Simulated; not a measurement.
# Al3Si3N: what a guessed cell relaxes into, part 2 of 3

Where does this trial cell of Al3Si3N go when cell and atoms are let free?

DFT PBE, scalar-relativistic, plane waves, PAW. The steps go on from the part before.

## 4. Rough relaxation on the coarse mesh

input.yaml reads:

```yaml
crystal:
  lattice:
    - [4.36496245, 0.0, 0.0]
    - [0.0, 4.36496245, 0.0]
    - [0.0, 0.0, 4.36496245]
  atoms:
    - { symbol: Al, position: [0.0, 0.5, 0.0] }
    - { symbol: Al, position: [0.0, 0.0, 0.5] }
    - { symbol: Al, position: [0.5, 0.0, 0.0] }
    - { symbol: Si, position: [0.5, 0.0, 0.5] }
    - { symbol: Si, position: [0.5, 0.5, 0.0] }
    - { symbol: Si, position: [0.0, 0.5, 0.5] }
    - { symbol: "N", position: [0.5, 0.5, 0.5] }
basis:
  ecutwfc: 420
kpoints:
  mp_grid: { grid: [4, 4, 4] }
hamiltonian:
  xc: pbe
scf:
  occupations: { method: gaussian, width: 0.1 }
  lower_state_search: "off"
output:
  forces: true
  stress: true
  eigenvalues: true
relax:
  adjacent_minimum: "off"
  f_tol: 0.04
  max_steps: 70
  cell: { stress_tol: 0.4 }
```

Command:

```
dft run input.yaml --threads 1 --pin off --max-ram 2048MiB --backend cpu --events-out ev --progress --plain --runs-dir out
```

What it wrote:

```text
Warning: RAYON_NUM_THREADS=1 ignored (pool sized by the plan → 1); use --threads N
Engine: dft, aarch64-unknown-linux-gnu
Pseudopotentials: kind: paw
Pseudopotential: Al, paw, valence charge 3, recommended cutoff 420 eV (normal), Al.paw
Pseudopotential: Si, paw, valence charge 4, recommended cutoff 420 eV (normal), Si.paw
Pseudopotential: N, paw, valence charge 5, recommended cutoff 420 eV (normal), N.paw
Functional definition: PBE
  parameter kappa = 0.804
  parameter beta = 0.06672455060314922
  exchange = pbe_x(kappa = kappa, mu = beta*pi^2/3)
  correlation = pbe_c(beta = beta)
Crystal: 7 atoms, lattice volume = 83.165 Å³
Basis set: ecut = 420 eV, 1647 PW (Γ), exchange–correlation on 60×60×60 points (8 copies of the dense FFT grid, shifted against one another)
Bands: 20, of which v1, the nominal top of the filled ones, is band 13 counted from 1 (12 counted from 0)
Symmetry: 48 space group operations
Space group: Pm-3m (ITA 221), of the structure as read, at distance tolerance 4.4e-5 Å
k-points: 10 of 64
Non-local potential: Al, projectors of the file, l = 0: 2, l = 1: 2, l = 2: 1
Non-local potential: Si, projectors of the file, l = 0: 2, l = 1: 2, l = 2: 2
Non-local potential: N, projectors of the file, l = 0: 2, l = 1: 2, l = 2: 1
PAW form: soft (Blöchl's): semilocal exchange-correlation on the pseudo side does not see the compensation charge
PAW one-centre angular grid: Al, 110 points (default); XC on 64 Gauss nodes
PAW one-centre angular grid: Si, 110 points (default); XC on 64 Gauss nodes
PAW one-centre angular grid: N, 110 points (default); XC on 64 Gauss nodes
Initial density: superposition of atomic densities (neutral atoms: chi_scale 0, normalization atom), corrected by the library's trained network
Initial wavefunctions: pseudopotential atomic-orbital guess
Functional: x = pbe(κ = 0.804, μ = 0.2195149727645171), c = pbe(β = 0.06672455060314922)
SCF iter   1: F=—  HF=-3895.374063 eV  |F-HF|=—  |Δ(HF+E_count)|=         —  Δρ=4.25e-3  dr2=1.22e-2  ethr=1.77e-3  ⟨swp⟩=7.3  Hψ=1276  notcnv=0
preconditioner: auto → Resta (q_TF=auto, 2.248 Å⁻¹)  ε∞=6.0  [insulator: Δε(μ)=0.322 eV  Ē_g=9.248 eV  σ=0.100 eV  W_gap=0.77  n_scr=18 (ndim 8)  ℏωp=20.8 eV  f_vac=0.000  D(μ)=1.89/eV (n_scr^D=6)  ε∞_Penn≈6.0]
SCF iter   2: F=—  HF=-3895.372181 eV  |F-HF|=—  |Δ(HF+E_count)|=   1.88e-3  Δρ=2.47e-3  dr2=4.54e-3  ethr=4.68e-5  ⟨swp⟩=1.5  Hψ=325  notcnv=0  defer=1
SCF iter   3: F=—  HF=-3895.371814 eV  |F-HF|=—  |Δ(HF+E_count)|=   3.66e-4  Δρ=1.46e-3  dr2=1.96e-3  ethr=1.74e-5  ⟨swp⟩=2.2  Hψ=281  notcnv=0  defer=1
SCF iter   4: F=—  HF=-3895.371419 eV  |F-HF|=—  |Δ(HF+E_count)|=   3.96e-4  Δρ=1.79e-4  dr2=2.94e-5  ethr=7.54e-6  ⟨swp⟩=2.0  Hψ=248  notcnv=0  defer=1
SCF iter   5: F=—  HF=-3895.371046 eV  |F-HF|=—  |Δ(HF+E_count)|=   3.72e-4  Δρ=8.99e-5  dr2=8.34e-6  ethr=1.13e-7  ⟨swp⟩=2.2  Hψ=299  notcnv=0  defer=1
SCF iter   6: F=—  HF=-3895.371045 eV  |F-HF|=—  |Δ(HF+E_count)|=   1.63e-6  Δρ=1.10e-5  dr2=1.19e-7  ethr=3.21e-8  ⟨swp⟩=2.2  Hψ=248  notcnv=0  defer=1
SCF iter   7: F=-3895.371045 eV  HF=-3895.371045 eV  |F-HF|=1.42e-10  |Δ(HF+E_count)|=   2.04e-8  Δρ=1.42e-6  dr2=1.78e-9  ethr=3.85e-10  ⟨swp⟩=8.1  Hψ=861  notcnv=0
SCF 1 converged in 7 iterations: F = -3895.371045 eV  dr2 = 1.78e-9
relax step   1: F+E_penalty+E_count = -3895.37104467 eV  Δ(F+E_penalty+E_count) = +0.000e0 eV  max|allowed force component| = 2.517e-29 eV/Å  Δτ_max = 0.0000 Å  P = +58.092 GPa  Ω = 83.165 Å³  (7 SCF iters, dr2 threshold 1.00e-7 eV, accepted)
Crystal: 7 atoms, lattice volume = 95.931 Å³
Basis set: ecut = 420 eV, 1863 PW (Γ), exchange–correlation on 60×60×60 points (8 copies of the dense FFT grid, shifted against one another)
Initial density: handed on by an earlier stage of this run
Initial wavefunctions: those handed on with the density
iter 1 solved again at ethr=5.45e-4 eV; its pass at ethr=3.10e-3 eV (dr2=1.42e-1 eV) is discarded
SCF iter   1: F=—  HF=-3898.533060 eV  |F-HF|=—  |Δ(HF+E_count)|=         —  Δρ=9.74e-3  dr2=1.40e-1  ethr=5.45e-4  ⟨swp⟩=1.2  Hψ=1368  notcnv=0
preconditioner: auto → Resta (q_TF=auto, 2.195 Å⁻¹)  ε∞=6.1  [insulator: Δε(μ)=0.129 eV  Ē_g=8.533 eV  σ=0.100 eV  W_gap=0.63  n_scr=18 (ndim 8)  ℏωp=19.3 eV  f_vac=0.000  D(μ)=2.58/eV (n_scr^D=18)  ε∞_Penn≈6.1]
SCF iter   2: F=—  HF=-3898.490306 eV  |F-HF|=—  |Δ(HF+E_count)|=   4.28e-2  Δρ=5.75e-3  dr2=4.62e-2  ethr=5.38e-4  ⟨swp⟩=1.0  Hψ=200  notcnv=0
SCF iter   3: F=—  HF=-3898.473005 eV  |F-HF|=—  |Δ(HF+E_count)|=   1.73e-2  Δρ=6.55e-4  dr2=4.01e-4  ethr=1.78e-4  ⟨swp⟩=2.5  Hψ=324  notcnv=0
SCF iter   4: F=—  HF=-3898.473178 eV  |F-HF|=—  |Δ(HF+E_count)|=   1.73e-4  Δρ=1.22e-4  dr2=1.71e-5  ethr=1.54e-6  ⟨swp⟩=2.1  Hψ=341  notcnv=0
iter 5 did not close the SCF: its close was put off for the readings that it lacked (scf_convergence_deferred on its scf_iter line)
SCF iter   5: F=-3898.473182 eV  HF=-3898.473182 eV  |F-HF|=8.28e-8  |Δ(HF+E_count)|=   3.56e-6  Δρ=2.29e-5  dr2=6.35e-7  ethr=6.56e-8  ⟨swp⟩=2.0  Hψ=317  notcnv=0
SCF iter   6: F=-3898.473182 eV  HF=-3898.473182 eV  |F-HF|=9.00e-9  |Δ(HF+E_count)|=   7.24e-8  Δρ=5.16e-6  dr2=2.60e-8  ethr=2.44e-9  ⟨swp⟩=4.1  Hψ=881  notcnv=0
SCF 2 converged in 6 iterations: F = -3898.473182 eV  dr2 = 2.60e-8
relax step   2: F+E_penalty+E_count = -3898.47318181 eV  Δ(F+E_penalty+E_count) = -3.102e0 eV  max|allowed force component| = 2.348e-30 eV/Å  Δτ_max = 0.0000 Å  P = +23.612 GPa  Ω = 95.931 Å³  energy of the carried Pulay correction = -1.099e-2 eV  (6 SCF iters, dr2 threshold 7.00e-7 eV, accepted)
Crystal: 7 atoms, lattice volume = 107.158 Å³
Basis set: ecut = 420 eV, 2103 PW (Γ), exchange–correlation on 60×60×60 points (8 copies of the dense FFT grid, shifted against one another)
iter 1 solved again at ethr=3.30e-4 eV; its pass at ethr=3.10e-3 eV (dr2=8.57e-2 eV) is discarded
SCF iter   1: F=—  HF=-3899.498121 eV  |F-HF|=—  |Δ(HF+E_count)|=         —  Δρ=6.59e-3  dr2=8.63e-2  ethr=3.30e-4  ⟨swp⟩=1.0  Hψ=1312  notcnv=0
preconditioner: auto → Resta (q_TF=auto, 2.155 Å⁻¹)  ε∞=6.3  [insulator: Δε(μ)=0.152 eV  Ē_g=7.973 eV  σ=0.100 eV  W_gap=0.63  n_scr=18 (ndim 8)  ℏωp=18.3 eV  f_vac=0.000  D(μ)=3.53/eV (n_scr^D=26)  ε∞_Penn≈6.3]
SCF iter   2: F=—  HF=-3899.476530 eV  |F-HF|=—  |Δ(HF+E_count)|=   2.16e-2  Δρ=3.79e-3  dr2=2.63e-2  ethr=3.30e-4  ⟨swp⟩=1.0  Hψ=200  notcnv=0
SCF iter   3: F=—  HF=-3899.468173 eV  |F-HF|=—  |Δ(HF+E_count)|=   8.36e-3  Δρ=5.41e-4  dr2=3.47e-4  ethr=1.01e-4  ⟨swp⟩=2.4  Hψ=320  notcnv=0
SCF iter   4: F=—  HF=-3899.468831 eV  |F-HF|=—  |Δ(HF+E_count)|=   6.58e-4  Δρ=1.14e-4  dr2=2.16e-5  ethr=1.33e-6  ⟨swp⟩=2.5  Hψ=303  notcnv=0
SCF iter   5: F=—  HF=-3899.468832 eV  |F-HF|=—  |Δ(HF+E_count)|=   6.42e-7  Δρ=3.97e-5  dr2=2.52e-6  ethr=8.30e-8  ⟨swp⟩=2.4  Hψ=279  notcnv=0
SCF iter   6: F=-3899.468832 eV  HF=-3899.468832 eV  |F-HF|=3.27e-8  |Δ(HF+E_count)|=   1.21e-7  Δρ=6.75e-6  dr2=8.85e-8  ethr=2.69e-9  ⟨swp⟩=5.8  Hψ=867  notcnv=0
SCF 3 converged in 6 iterations: F = -3899.468832 eV  dr2 = 8.85e-8
relax step   3: F+E_penalty+E_count = -3899.46883155 eV  Δ(F+E_penalty+E_count) = -9.956e-1 eV  max|allowed force component| = 2.639e-30 eV/Å  Δτ_max = 0.0000 Å  P = +6.356 GPa  Ω = 107.158 Å³  energy of the carried Pulay correction = -1.944e-2 eV  (6 SCF iters, dr2 threshold 7.00e-7 eV, accepted)
[... 12 lines left out ...]
relax step   4: F+E_penalty+E_count = -3899.57549126 eV  Δ(F+E_penalty+E_count) = -1.067e-1 eV  max|allowed force component| = 1.183e-30 eV/Å  Δτ_max = 0.0000 Å  P = +1.146 GPa  Ω = 111.980 Å³  energy of the carried Pulay correction = -2.278e-2 eV  (6 SCF iters, dr2 threshold 7.00e-7 eV, accepted)
[... 13 lines left out ...]
relax step   5: F+E_penalty+E_count = -3899.57901633 eV  Δ(F+E_penalty+E_count) = -3.525e-3 eV  max|allowed force component| = 3.827e-30 eV/Å  Δτ_max = 0.0000 Å  P = +0.015 GPa  Ω = 113.188 Å³  energy of the carried Pulay correction = -2.359e-2 eV  (6 SCF iters, dr2 threshold 7.00e-7 eV, accepted)
[... 11 lines left out ...]
relax step   6: F+E_penalty+E_count = -3899.69126734 eV  Δ(F+E_penalty+E_count) = -1.123e-1 eV  max|allowed force component| = 6.741e-30 eV/Å  Δτ_max = 0.0000 Å  P = +1.078 GPa  Ω = 113.188 Å³  stress off target by 1.08e0 GPa  SCF on the basis re-selected at this cell (its energy is not comparable with the rows above)  (6 SCF iters)
[... 13 lines left out ...]
relax step   7: F+E_penalty+E_count = -3899.69455887 eV  Δ(F+E_penalty+E_count) = -3.292e-3 eV  max|allowed force component| = 1.782e-30 eV/Å  Δτ_max = 0.0000 Å  P = +0.059 GPa  Ω = 114.399 Å³  energy of the carried Pulay correction = -9.626e-4 eV  (6 SCF iters, dr2 threshold 7.00e-7 eV, accepted)
iter 1 solved again at ethr=2.07e-7 eV; its pass at ethr=3.10e-3 eV (dr2=5.37e-5 eV) is discarded
SCF iter   1: F=—  HF=-3899.695303 eV  |F-HF|=—  |Δ(HF+E_count)|=         —  Δρ=2.88e-5  dr2=2.65e-7  ethr=2.07e-7  ⟨swp⟩=2.9  Hψ=1797  notcnv=0
preconditioner: auto → Kerker (q_TF=auto, 2.131 Å⁻¹)  [metal: Δε(μ)=0.029 eV  Ē_g=7.641 eV  σ=0.100 eV  W_gap=0.16  n_scr=18 (ndim 8)  ℏωp=17.7 eV  f_vac=0.000  D(μ)=4.36/eV (n_scr^D=32)]
SCF iter   2: F=—  HF=-3899.695556 eV  |F-HF|=—  |Δ(HF+E_count)|=   2.53e-4  Δρ=1.40e-5  dr2=4.21e-8  ethr=1.02e-9  ⟨swp⟩=2.0  Hψ=332  notcnv=0
iter 3 did not close the SCF: its close was put off for the readings that it lacked (scf_convergence_deferred on its scf_iter line)
SCF iter   3: F=-3899.695556 eV  HF=-3899.695556 eV  |F-HF|=2.17e-9  |Δ(HF+E_count)|=   1.37e-7  Δρ=1.88e-6  dr2=1.05e-9  ethr=1.62e-10  ⟨swp⟩=2.0  Hψ=324  notcnv=0
iter 4 did not close the SCF: its close was put off for the readings that it lacked (scf_convergence_deferred on its scf_iter line)
SCF iter   4: F=-3899.695556 eV  HF=-3899.695556 eV  |F-HF|=7.55e-11  |Δ(HF+E_count)|=   2.55e-9  Δρ=3.45e-7  dr2=3.67e-11  ethr=4.04e-12  ⟨swp⟩=2.0  Hψ=322  notcnv=0
iter 5 did not close the SCF: its close was put off for the readings that it lacked (scf_convergence_deferred on its scf_iter line)
SCF iter   5: F=-3899.695556 eV  HF=-3899.695556 eV  |F-HF|=9.09e-13  |Δ(HF+E_count)|=  8.23e-11  Δρ=5.24e-8  dr2=5.49e-12  ethr=1.00e-12  ⟨swp⟩=1.0  Hψ=200  notcnv=0
iter 6 did not close the SCF: its close was put off for the readings that it lacked (scf_convergence_deferred on its scf_iter line)
SCF iter   6: F=-3899.695556 eV  HF=-3899.695556 eV  |F-HF|=2.27e-12  |Δ(HF+E_count)|=  1.82e-12  Δρ=1.15e-8  dr2=2.43e-13  ethr=1.00e-12  ⟨swp⟩=1.0  Hψ=200  notcnv=0
SCF iter   7: F=-3899.695556 eV  HF=-3899.695556 eV  |F-HF|=4.55e-13  |Δ(HF+E_count)|=  2.27e-12  Δρ=2.39e-9  dr2=1.43e-14  ethr=1.00e-12  ⟨swp⟩=1.0  Hψ=440  notcnv=0
SCF 8 converged in 7 iterations: F = -3899.695556 eV  dr2 = 1.43e-14
relax step   8: F+E_penalty+E_count = -3899.69555574 eV  Δ(F+E_penalty+E_count) = -9.969e-4 eV  max|allowed force component| = 1.148e-30 eV/Å  Δτ_max = 0.0000 Å  P = +0.062 GPa  Ω = 114.399 Å³  stress off target by 6.18e-2 GPa  SCF on the basis re-selected at this cell (its energy is not comparable with the rows above)  (7 SCF iters)
basis re-selected at this cell: Δ(F+E_penalty+E_count) = -9.969e-4 eV, ΔP = +0.003 GPa vs the last step (what re-selecting the basis moved, of the pressure what is left beyond the Pulay correction that the steps carried, after the strain that the cell walked since its last selection, with what the two solves' SCF thresholds leave and, on support functions, any second-order correction that the steps lacked; it is no measure of the basis error at this ecutwfc). This SCF's stress stands 6.18e-2 GPa from its target on what of the cell is left free (relax.cell.stress_tol is 4.00e-1 GPa) and its largest allowed force component is 1.15e-30 eV/Å (relax.f_tol is 4.00e-2 eV/Å): within both
SCF converged after 7 iterations
Free energy (F): -3899.695556 eV
Harris-Foulkes:  -3899.695556 eV  (|F-HF|=4.55e-13)
Internal energy: -3899.673753 eV  (E = F + TS)
E sigma→0 (E₀):  -3899.684654 eV
Entropy (-TS):   -0.021803 eV (-3.115 meV/atom)
Fermi energy:    6.879169 eV
--- Per-component energies (eV) ---
  E_band       = 55.997716
  E_kinetic    = 311.649131
  E_local      = -338.529847  (includes V_loc(G=0)·N_el)
  E_nonlocal   = 155.375396
  E_hartree    = 131.820341
  E_xc         = -342.636824
  E_vxc        = -300.496720  (∫ρ·V_xc dr)
  E_paw        = -3065.993713  (= ΣΔE_a)
  E_vpaw       = -35.641026  (= ΣTr[D̂ρ^β])
  E_aug_tail   = 0.000098  (compensation charges beyond the density's cutoff)
  E_ewald      = -751.358335
  E_smearing   = -0.021803  (= −TS)
  E_closure    = -0.000000  (closes the sum)
  Σ components = -3899.695556   (vs F -3899.695556, Δ=0.00e0)
--- Forces (eV/Å), atoms counted from 1 ---
  atom   1  Al    -0.00000000     0.00000000     0.00000000
  atom   2  Al     0.00000000     0.00000000    -0.00000000
  atom   3  Al     0.00000000     0.00000000    -0.00000000
  atom   4  Si    -0.00000000    -0.00000000     0.00000000
  atom   5  Si    -0.00000000     0.00000000     0.00000000
  atom   6  Si    -0.00000000     0.00000000    -0.00000000
  atom   7  N     -0.00000000     0.00000000    -0.00000000
  max |Σ_I F_I| component: 3.01e-30 eV/Å
--- Stress (GPa, compression-positive) ---
        0.061780      -0.000000       0.000000
       -0.000000       0.061780       0.000000
        0.000000       0.000000       0.061780
  P = ⅓ Tr σ = 0.0618 GPa (0.618 kbar)
--- Band table (eV; the first three rows and the last of 10) ---
  k-point 0: bands = ["-6.7118", "-2.3480", "-0.0054", "-0.0054", "1.6649", "1.6649", "1.6649", "5.5131", "5.5131", "5.5131", "5.7908", "5.7908", "5.7908", "6.8856", "7.5364", "7.5364", "10.0615", "10.0615", "10.0615", "11.8565"]
  k-point 1: bands = ["-6.5641", "-2.4959", "-1.0823", "0.2642", "1.9463", "1.9463", "3.5245", "3.9868", "4.6568", "4.6997", "4.6997", "5.8119", "5.8119", "7.5003", "8.8891", "9.7256", "10.1556", "10.1556", "10.4247", "11.2244"]
  k-point 2: bands = ["-6.3901", "-2.8361", "-1.4196", "0.6577", "2.4232", "2.4232", "2.9480", "3.6295", "3.7693", "3.7693", "5.9560", "5.9560", "6.4608", "7.0020", "9.3178", "9.6766", "9.6766", "9.9132", "11.4244", "11.5570"]
  k-point 9: bands = ["-5.9309", "-1.4017", "-1.4017", "-1.4017", "0.5355", "0.5355", "0.5355", "3.7642", "6.6986", "6.6986", "6.6986", "7.1027", "8.6187", "8.6187", "8.6187", "10.3135", "10.3135", "10.6609", "10.6609", "10.6609"]
--- Relaxed structure (6 steps of the walk, 6 accepted, 2 SCFs on fresh bases) ---
  F+E_penalty+E_count = -3899.69555574 eV   max|allowed force component| = 1.148e-30 eV/Å   (the final SCF, on the basis selected at the relaxed cell)
  cell:  # Å, volume = 114.3986 Å³
    - [4.854452465992605, 1.2839532962581563e-34, -1.6049416203226967e-33]
    - [4.237045877651919e-33, 4.854452465992605, 3.851859888774472e-34]
    - [7.061743129419865e-34, 3.851859888774472e-34, 4.854452465992605]
  atoms:
    - { symbol: Al, position: [-1.0421310970826104e-33, 0.5, 8.404283040989149e-35] }
    - { symbol: Al, position: [-3.36171321639517e-34, -3.613841707625416e-34, 0.5] }
    - { symbol: Al, position: [0.5, -2.437242081886918e-34, -9.244711345088638e-35] }
    - { symbol: Si, position: [0.5, -3.025541894756149e-34, 0.5] }
    - { symbol: Si, position: [0.5, 0.5, -3.277670385985836e-34] }
    - { symbol: Si, position: [-3.9500130292641534e-34, 0.5, 0.5] }
    - { symbol: N, position: [0.5, 0.5, 0.5] }
```

Wall time 14 s (1 thread of Arm Neoverse V1, shared host); peak memory 0.35 GiB.

Step by step:

```csv
step,energy from step 1 (eV/cell),largest force component (eV/Å),pressure (GPa),volume (Å³)
1,0.0000,0.0000,58.09,83.17
2,-3.1021,0.0000,23.61,95.93
3,-4.0978,0.0000,6.36,107.16
4,-4.2044,0.0000,1.15,111.98
5,-4.2080,0.0000,0.01,113.19
6,-4.3202,0.0000,1.08,113.19
7,-4.3235,0.0000,0.06,114.40
8,-4.3245,0.0000,0.06,114.40
```

Step 1 is the start. Steps 6, 8 each repeat the geometry before them on a plane-wave basis chosen anew, so the energy can jump there without any move.

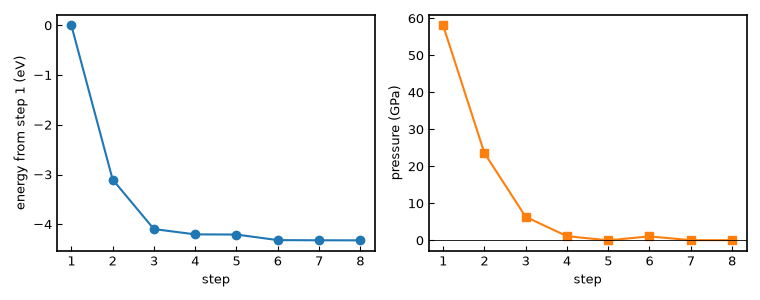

Energy and pressure along the relaxation.

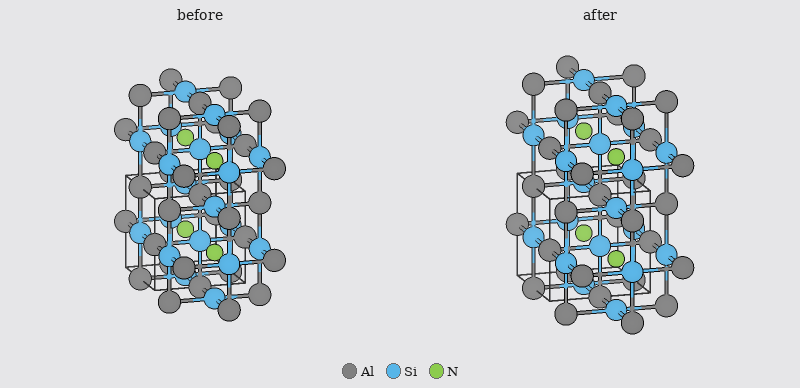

The structure before (left) and after (right) the relaxation, drawn at the same scale.

|  | before | after | change |
| --- | --- | --- | --- |
| a (Å) | 4.365 | 4.854 | +11.2 % |
| b (Å) | 4.365 | 4.854 | +11.2 % |
| c (Å) | 4.365 | 4.854 | +11.2 % |
| volume (Å³/atom) | 11.88 | 16.34 | +37.6 % |
| shortest distance (Å) | 2.182 | 2.427 | +11.2 % |
| space group (0.01 Å) | Pm-3m | Pm-3m | same |

The run keeps the 48 symmetry operations of the start, so it could not have lowered the symmetry.

## 5. Spin check on a coarse mesh

input.yaml reads:

```yaml
crystal:
  lattice:
    - [4.854452466, 0.0, 0.0]
    - [0.0, 4.854452466, 0.0]
    - [0.0, 0.0, 4.854452466]
  atoms:
    - { symbol: Al, position: [0.0, 0.5, 0.0] }
    - { symbol: Al, position: [0.0, 0.0, 0.5] }
    - { symbol: Al, position: [0.5, 0.0, 0.0] }
    - { symbol: Si, position: [0.5, 0.0, 0.5] }
    - { symbol: Si, position: [0.5, 0.5, 0.0] }
    - { symbol: Si, position: [0.0, 0.5, 0.5] }
    - { symbol: "N", position: [0.5, 0.5, 0.5], spin: 1.0 }
basis:
  ecutwfc: 420
kpoints:
  mp_grid: { grid: [4, 4, 4] }
hamiltonian:
  xc: pbe
scf:
  occupations: { method: gaussian, width: 0.1 }
  lower_state_search: "off"
output:
  forces: true
  stress: true
  eigenvalues: true
  populations: true
magnetization:
  spin_polarized: true
```

Command:

```
dft run input.yaml --threads 1 --pin off --max-ram 2048MiB --backend cpu --events-out ev --progress --plain --runs-dir out
```

What it wrote, cut to the lines that bear on the results:

```text
[...]
SCF converged after 18 iterations
Magnetization: -0.0000 μB (13.0000 up, 13.0000 down)
Absolute magnetization: 0.0000 μB (∫|ρ↑−ρ↓|, with the PAW one-centre terms)
Spin contamination: 0.0000 ħ² per cell (⟨S²⟩ above its minimum at these occupations)
[...]
Free energy (F): -3899.695556 eV
[...]
E sigma→0 (E₀):  -3899.684654 eV
Entropy (-TS):   -0.021803 eV (-3.115 meV/atom)
Fermi energy:    6.879170 eV
[...]
--- Löwdin populations: 7 sites ---
  site symbol       q [e]    m [muB]
     0     Al      2.7622    -0.0000
     1     Al      2.7622    -0.0000
     2     Al      2.7622    -0.0000
     3     Si      3.8778    -0.0000
     4     Si      3.8778    -0.0000
     5     Si      3.8778    -0.0000
     6      N      5.7749    -0.0000
  spilling = 0.011738 (of n_electrons = 26.000000)
```

Wall time 7.8 s (1 thread of Arm Neoverse V1, shared host); peak memory 0.36 GiB.

By site:

```
atom  Löwdin electrons
 Al1              2.76
 Al2              2.76
 Al3              2.76
 Si4              3.88
 Si5              3.88
 Si6              3.88
  N7              5.77
```

The Löwdin counts miss 0.31 of the 26 electrons, which the atomic orbitals do not span, so they are no charges.

The same cell is solved with trial moments on N. The largest site moment that stays is 0.00 μB and the cell's total 0.00 μB. The workflow keeps spin only above 0.25 μB on a site, so the next run goes without spin.

[end of part 2 of 3]
